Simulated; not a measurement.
# The hydrogen on a lattice site H_F in NaAsF6 (R-3) at charge +1, part 2 of 2

Aim: the structure, spin and electronic states of H_F in NaAsF6 (R-3) with charge +1. The model is a cell of 64 host atoms with 1 F taken out and 1 H put in.

Plane-wave PAW DFT, PBEsol; relaxation and single points of a defect supercell at fixed charge in a uniform background.

So far: The structure; Relaxation, PBEsol.

**2. Relaxation, PBEsol (continued)**

Level of this step: plane-wave PAW DFT, PBEsol; relaxation of all atoms of a defect supercell at fixed charge in a uniform background.

Relaxation path (22 of 46):

```csv
step,energy less that of the first step (eV),largest force component (eV/Å)
1,0.0000,3.8014
3,-1.5562,0.4284
5,-1.7909,0.9185
7,-1.8949,0.1790
10,-1.9743,0.1710
12,-2.1406,0.4705
14,-2.3180,0.5982
16,-2.4554,0.6956
18,-2.5775,0.7894
20,-2.6922,0.8740
22,-2.7969,0.8994
25,-2.9525,0.6570
27,-3.0136,0.4461
29,-3.0939,0.8817
31,-3.3504,0.4838
33,-3.6803,0.8966
35,-3.9598,0.5298
37,-4.1395,0.4401
40,-4.1880,0.3214
42,-4.1942,0.1309
44,-4.2019,0.0253
46,-4.2033,0.0104
```

Relaxation steps 23, 38, 41 were tried and not accepted.

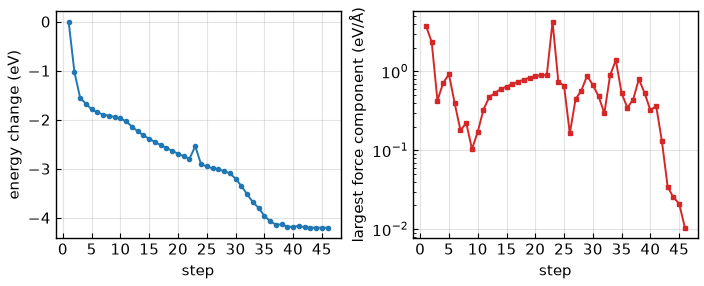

Energy and largest force along the relaxation.

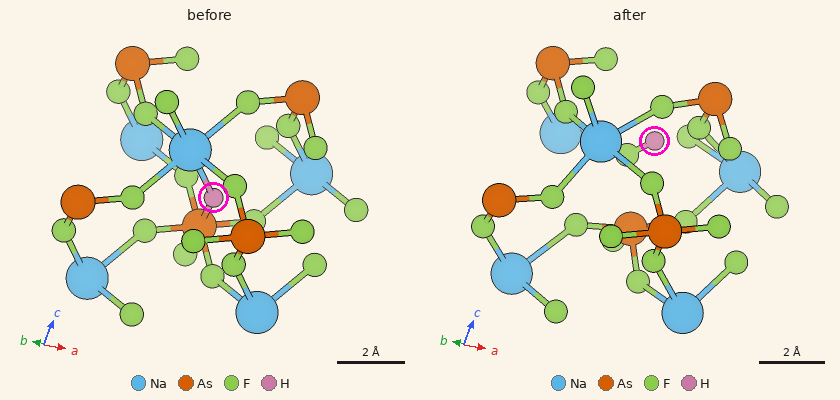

Before and after: the atoms that start within 5 Å of the centre. H12, which moves most, is ringed if it is among them.

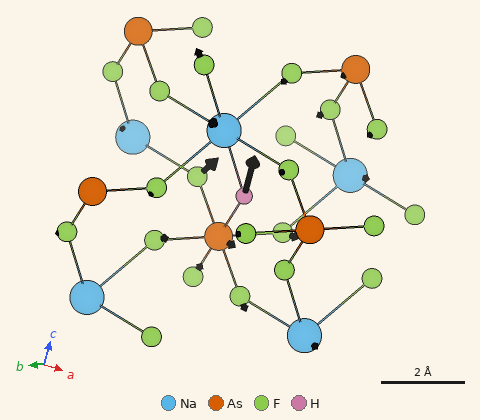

Displacements in the relaxation from the typed sites near the centre, scaled, the mean shift taken out; the longest in the cell stands for 2.23 Å.

The atoms that moved most (Å, from the sites as typed, ahead of the random displacement, the mean shift of all atoms taken out):

```csv
atom,dx,dy,dz,length
H12,-0.036,-1.188,1.885,2.228
F30,0.593,-0.752,-0.223,0.984
Na9,-0.280,-0.215,-0.340,0.490
F38,0.215,-0.340,-0.186,0.443
F15,-0.240,-0.355,0.024,0.429
F48,0.411,0.046,-0.112,0.428
As58,0.369,0.130,-0.121,0.410
F35,0.183,0.314,-0.002,0.363
```

The largest force component ends at 0.0104 eV/Å, within the tolerance of 0.02 eV/Å. The energy fell by 4.20 eV, counted from the randomly displaced start.

Neighbours of H12 at the end:

```csv
atom,distance (Å)
F30,0.990
F47,1.485
F48,2.713
F13,2.717
As58,2.812
F43,2.823
F8,2.943
As34,2.979
```

Among the bonds that opened: H12–As58 1.75 to 2.81 Å.

Among the atoms that came to bonding distance: H12–F30 0.99 Å (from 2.48).

**3. Single point**

The relaxed structure is kept and the sampling changed to a 2×2×2 shifted mesh. This run also reports how far each state near the gap is spread, and the spin density at the nuclei.

The sampling is now a 2×2×2 shifted mesh.

Input file qp1_M1.point/input.yaml:

```yaml
crystal:
  checkpoint: "../qp1_M1.relax_smeared.run"
  host: checkpoint
total_charge: 1
basis:
  ecutwfc: 420
  xc_grid: 2
hamiltonian:
  xc: pbesol
kpoints:
  mp_grid: { grid: [2, 2, 2], shift: [0.5, 0.5, 0.5] }
magnetization:
  spin_polarized: true
  initial_magnetization: 1
  spin_locking: { lock_magnetization: hard }
scf:
  occupations: { method: fermi_dirac, width: 0.01 }
  max_iter: 80
output:
  forces: true
  eigenvalues: true
  charged_corrections:
    epsilon: 1.84
    static_epsilon: [3.75, 3.75, 3.97]
    defect_position: [0.447889, 0.340623, 0.604626]
  eigenstates: { localisation: true }
  populations: true
  efg: {}
checkpoint:
  read: "../qp1_M1.relax_smeared.run"
  write: "../qp1_M1.point.run"
  compress: false
  write_wavefunctions: false
  write_every: 100000
```

Command:

```sh
$ dft run input.yaml --threads 4 --pin off --max-ram 7536MiB --backend cpu --events-out ev --progress --plain --runs-dir out
```

Numbers of over 12 decimals in the logs are rounded to 6 here.

What it wrote:

```text
[...]
crystal.checkpoint: the structure is that of <dir>, a `relax` run, at its step 46: its result, under pbesol at a charge of 1 e; 64 atoms read, 0 with a starting moment; crystal.structure_sha256 for this input is
[...]
Crystal: 64 atoms, lattice volume = 948.449 Å³
Basis set: ecut = 420 eV, 18487 PW (Γ), exchange–correlation on 160×160×160 points (8 copies of the dense FFT grid, shifted against one another)
Bands: 325, of which v1, the nominal top of the filled ones, is band 261 counted from 1 (260 counted from 0)
Symmetry: 1 space group operations
[...]
k-points: 4 of 8 (time reversal used)
[...]
Stability of the state it starts from, as read at its close in the collinear treatment: not read negative (Ritz values of 1 − χ₀K, real part plus size of imaginary part, from 1.1 to 1.1, by its mixing steps under no symmetry); [...]
Starting moments: Σ|m| = 1 μB on 64 of 64 sites; this step starts from the density that it was given
[...]
iter 1 solved again at ethr=4.50e-8 eV; its pass at ethr=3.10e-3 eV (dr2=2.35e-4 eV) is discarded
[...]
SCF iter   5: F=-87968.804594 eV  HF=-87968.804594 eV  |F-HF|=7.89e-9  |Δ(HF+E_count)|=   2.55e-9  Δρ=1.06e-6 (↑9.61e-7 ↓1.06e-6)  dr2=3.30e-8  dr2_m=3.69e-10  M=1.000 μB ∫|m|=1.085 μB  ethr=1.92e-11  ⟨swp⟩=3.2  Hψ=6840  notcnv=0
SCF 1 converged in 5 iterations: F = -87968.804594 eV  dr2 = 3.30e-8
[...]
SCF converged after 5 iterations
Magnetization: 1.0000 μB (261.0000 up, 260.0000 down)
Absolute magnetization: 1.0658 μB (∫|ρ↑−ρ↓|, with the PAW one-centre terms)
[...]
Per-site moments (μB) at R_I (Å): [(1.524157647303478e-6, 0.943632), (1.3253935904278968e-6, 0.720006), (2.6072971986843192e-5, 0.720474), [... 61 left out ...]
Free energy (F): -87968.804594 eV
[...]
Internal energy: -87968.804594 eV  (E = F + TS)
E sigma→0 (E₀):  -87968.804594 eV
Fermi energy:    1.166960 (↑ 2.635992, ↓ 0.333869) eV
[...]
--- Forces (eV/Å), atoms counted from 1 ---
  atom   1  Na     0.00125270    -0.00014921    -0.00146972
  atom   2  As    -0.00050683     0.00098602    -0.00292109
  [... 6 atoms left out ...]
  atom   9  Na    -0.00044021     0.00085359     0.00045080
  [... 2 atoms left out ...]
  atom  12  H      0.00201857     0.00386539    -0.00259255
  atom  13  F      0.00645067    -0.00267636     0.00408810
  atom  14  F      0.00060161     0.00142578     0.00112418
  [... 6 atoms left out ...]
  atom  21  F     -0.00250882     0.00015037    -0.00099040
  [... 8 atoms left out ...]
  atom  30  F      0.00196331    -0.00443548     0.00297559
  [... 4 atoms left out ...]
  atom  35  F      0.00060175     0.00401724    -0.00246974
  [... 11 atoms left out ...]
  atom  47  F      0.00294695     0.00058087     0.00571821
  atom  48  F      0.00501429    -0.00085906     0.00754755
  [... 9 atoms left out ...]
  atom  58  As    -0.00738231    -0.00008403    -0.00103244
  [... 6 atoms left out ...]
  max |Σ_I F_I| component: 2.68e-5 eV/Å
--- PAW observables at the nuclei: V_zz in 10²¹ V/m², potentials from the cell's mean, atoms counted from 1 ---
  [... 16 lines on atoms farther from the defect left out ...]
  atom   9  Na V_zz =    +0.542981   η = 0.3366   by run symmetry: allowed
            electrostatic potential = -974.705192 V   contact ρ = 5875.327090 e/Å³   contact ρ_s (e/Å³): all electrons +0.000565, valence +0.000550
  [... 4 lines on atoms farther from the defect left out ...]
  atom  12  H  V_zz =    +2.594504   η = 0.0319   by run symmetry: allowed
[...]
atom  13  F  V_zz =   +20.327674   η = 0.0499   by run symmetry: allowed
[...]
atom  14  F  V_zz =   +19.728890   η = 0.0197   by run symmetry: allowed
[...]
atom  21  F  V_zz =   +18.278304   η = 0.0557   by run symmetry: allowed
[...]
atom  30  F  V_zz =   +18.114698   η = 0.4845   by run symmetry: allowed
[...]
atom  35  F  V_zz =   +18.271217   η = 0.2107   by run symmetry: allowed
[...]
atom  47  F  V_zz =   +17.215978   η = 0.3343   by run symmetry: allowed
[...]
atom  48  F  V_zz =   +18.149798   η = 0.0542   by run symmetry: allowed
[...]
atom  58  As V_zz =    +7.633504   η = 0.7671   by run symmetry: allowed
[...]
--- Charged-cell corrections in eV (Makov–Payne, q = +1.000 e, ε = 1.840 of the electrons, [3.750, 3.750, 3.970] with the ions) ---
[...]
E_corr1          = +1.149344  (monopole, q²α_M/2εL)
  F Makov-Payne    = n/a  (the rows are of the electrons' constant alone; dft place-levels tells what screens the charge)
[...]
--- Band table (eV; the first three rows and the last of 8) ---
[...]
[... further k-points left out ...]
--- Löwdin populations: 64 sites ---
  site symbol       q [e]    m [muB]
     0     Na      8.1959     0.0000
     1     As     12.7570     0.0000
  [... 6 atoms left out ...]
     8     Na      8.1848     0.0013
  [... 2 atoms left out ...]
    11      H      0.5311     0.0007
    12      F      7.4512     0.0001
    13      F      7.4643     0.0001
  [... 6 atoms left out ...]
    20      F      7.4117     0.1761
  [... 8 atoms left out ...]
    29      F      7.3888     0.0641
  [... 4 atoms left out ...]
    34      F      7.3990     0.0760
  [... 11 atoms left out ...]
    46      F      7.4417     0.0005
    47      F      7.4130     0.1767
  [... 9 atoms left out ...]
    57     As     13.1757     0.4468
  [... 6 atoms left out ...]
  spilling = 0.004720 (of n_electrons = 521.000000)
```

The job ended after 4 min (4 threads of Arm Neoverse V1, shared host; peak memory 5.8 GiB; 14 min of CPU time).

In the SCF lines HF is the Harris–Foulkes energy and dr2 the Hartree energy of the density residual, in eV; the loop may stop once dr2 is under the threshold and the program's other checks hold. Hψ counts applications of the Hamiltonian.

Under PBEsol at a 2×2×2 shifted mesh the largest force component on this structure is 0.01 eV/Å.

From eigenstates.tsv, first k-point; energies on the run's zero. The participation number counts the atoms that a state is spread over, of 64; bands count from 0.

```csv
spin,band,energy (eV),occupation,participation,largest share on,share
down,254,-1.000,1.00,15.5,F31,0.12
down,255,-0.996,1.00,16.5,F64,0.11
down,256,-0.988,1.00,14.6,F19,0.12
down,257,-0.985,1.00,14.3,F63,0.12
down,258,-0.974,1.00,9.7,F4,0.17
down,259,-0.956,1.00,7.7,F60,0.18
down,260,1.616,0.00,4.5,As58,0.36
down,261,4.551,0.00,20.3,As34,0.16
down,262,4.936,0.00,22.5,As34,0.14
down,263,5.239,0.00,14.4,As2,0.19
down,264,5.277,0.00,25.8,As18,0.11
up,255,-0.996,1.00,16.8,F64,0.10
up,256,-0.989,1.00,14.2,F19,0.12
up,257,-0.985,1.00,13.9,F63,0.13
up,258,-0.975,1.00,9.7,F4,0.17
up,259,-0.957,1.00,7.8,F60,0.18
up,260,0.707,1.00,4.5,As58,0.36
up,261,4.545,0.00,20.6,As34,0.15
up,262,4.934,0.00,22.4,As34,0.14
up,263,5.237,0.00,14.2,As2,0.19
up,264,5.275,0.00,25.6,As18,0.11
up,265,5.341,0.00,23.8,As10,0.09
```

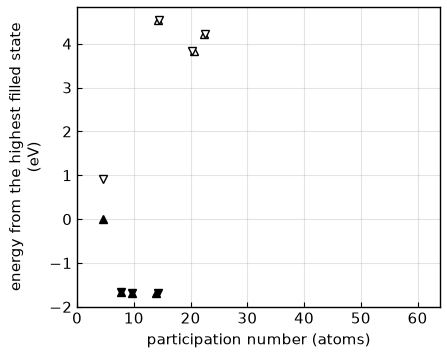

States next to the filling edge at the first k-point: energy against spread. Filled marks are occupied, open marks empty; triangles up and down are the spins.

Under PBEsol at the first k-point of a 2×2×2 shifted mesh, the highest filled state is spin up, spread over 5 of 64 atoms, and the lowest empty one, 0.91 eV above it, is spin down, spread over 5 of 64 atoms.

Löwdin populations of the atoms near the centre, and their excess over far atoms of the same element, which can also hold differences between inequivalent host sites (the log counts sites from 0):

```csv
atom,distance from the centre (Å),electrons,excess
As58,1.70,13.176,0.430
F30,2.07,7.389,-0.065
F21,2.16,7.412,-0.042
H12,2.23,0.531,-
F48,2.59,7.413,-0.041
Na9,2.76,8.185,-0.008
F35,2.81,7.399,-0.055
F47,3.02,7.442,-0.013
```

The largest moments in the atoms' spheres: F48 0.17, F21 0.17, As58 0.12, F35 0.08, F30 0.04, F55 0.03 μB.

Isotropic hyperfine couplings from the contact spin densities (Fermi contact term with core polarisation, no dipolar part), the largest:

```csv
atom,isotope,distance from the centre (Å),contact spin density (e/Å³),A (MHz)
As58,75As,1.70,43.0,4895.7
F21,19F,2.16,0.701,437.2
F48,19F,2.59,0.633,394.6
F30,19F,2.07,0.500,311.7
F35,19F,2.81,0.313,195.0
F55,19F,3.31,0.156,97.5
Na17,23Na,4.53,0.0178,3.1
H12,1H,2.23,-0.00413,-2.7
F44,19F,5.59,0.00391,2.4
Na41,23Na,4.26,0.0119,2.1
```

**4. Outcome**

```json
{"charge": "+1", "total moment": "1.00 μB, locked in the input", "energy gained in the first finished relaxation of this state as set up": "4.20 eV, from the randomly displaced start", "largest displacement from the ideal sites": "2.23 Å", "neighbours of H12": "F 0.99, F 1.48, F 2.71, F 2.72, As 2.81, F 2.82 Å", "move of H12 off its site": "2.23 Å", "highest filled state at the first k-point": "spin up, spread over 5 of 64 atoms", "lowest empty state at the first k-point": "0.91 eV above it, spin down, spread over 5 of 64 atoms", "largest moment in an atom's sphere": "0.17 μB on F48; 1 other comes within a tenth of that", "largest contact hyperfine coupling": "4896 MHz (75As, As58)"}
```

At charge +1 the cell relaxes by 4.20 eV from its start (a figure that depends in part on that start) in its first finished relaxation; after the last one (PBEsol) atoms stand up to 2.23 Å from the ideal sites; at the first k-point the highest filled state is spread over 5 of 64 atoms and the lowest empty one lies 0.91 eV above it. The energy fell by 4.203 eV from the randomly displaced start; against the sites as typed, H12 ends farthest off, by 2.23 Å, once the mean shift is taken out. H12 ends 2.23 Å from where it was put, so the defect's name tells the start alone. Atoms in the farther half of the cell moved by 0.12 Å (median): the host may distort by itself, the coarse k-points may move its atoms, or the cell is too small for the defect's strain, so these moves and energies may not be those of an isolated defect. Fixed occupations did not converge here, and a width of 0.01 eV did. What this leaves open: PBEsol makes the gap too small and tends to spread out bound carriers.

[Logs are printed without paths, hosts, clocks, repeated set-up lines and the standing remarks that a program may print on its own settings, such as how far it seeks lower states.]

[Hosts, paths, dates, database ids (printed as entryN), source tags and the programs' standing remarks are cut or masked in the printed files.]

[A defect's name tells the site on which it was built; relaxed atoms can leave that site.]

[For some hosts the program warned that the k-mesh of the response run may be too coarse for force constants and the static dielectric constant; such warnings are not shown here.]
